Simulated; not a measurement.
# Which axis? Three views of Ag₃SI

Ag₃SI in the tetragonal space group P4mm; a = 4.426 Å and c = 5.582 Å. This is the relaxed structure, by PBEsol.

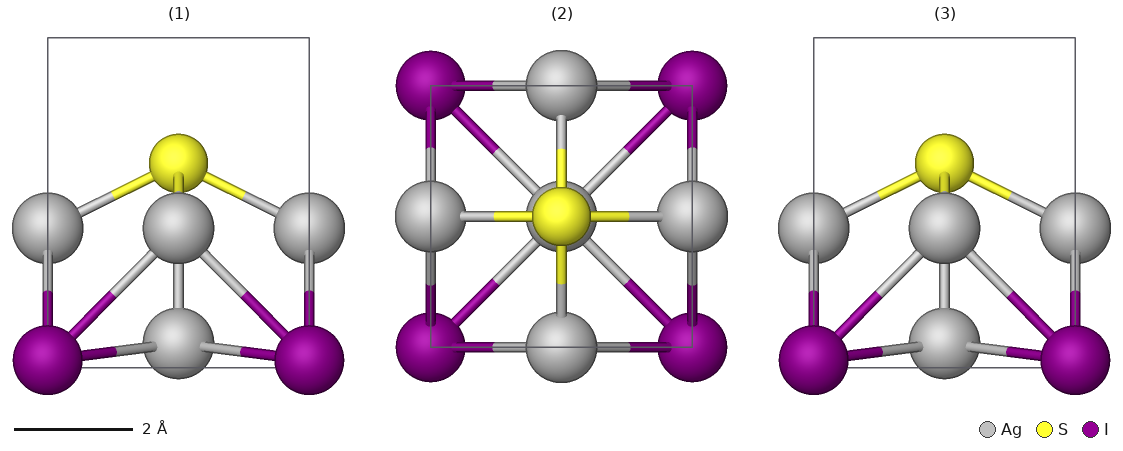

**Which panel looks down c?** Panel (2). Down c the outline of a tetragonal cell is a square, 4.43 Å on a side. The other two show rectangles of 4.43 by 5.58 Å.

Atoms that lie behind one another merge in such a view: the 10 balls drawn show at 7 places down a, 7 places down b and 9 places down c.

Cost of the run (cell relaxation, PBEsol, Ag3SI, 5 atoms, k-mesh 8×8×8, cutoff 420 eV): 2.7 min of wall time on 4 threads of Arm Neoverse V2, shared host.
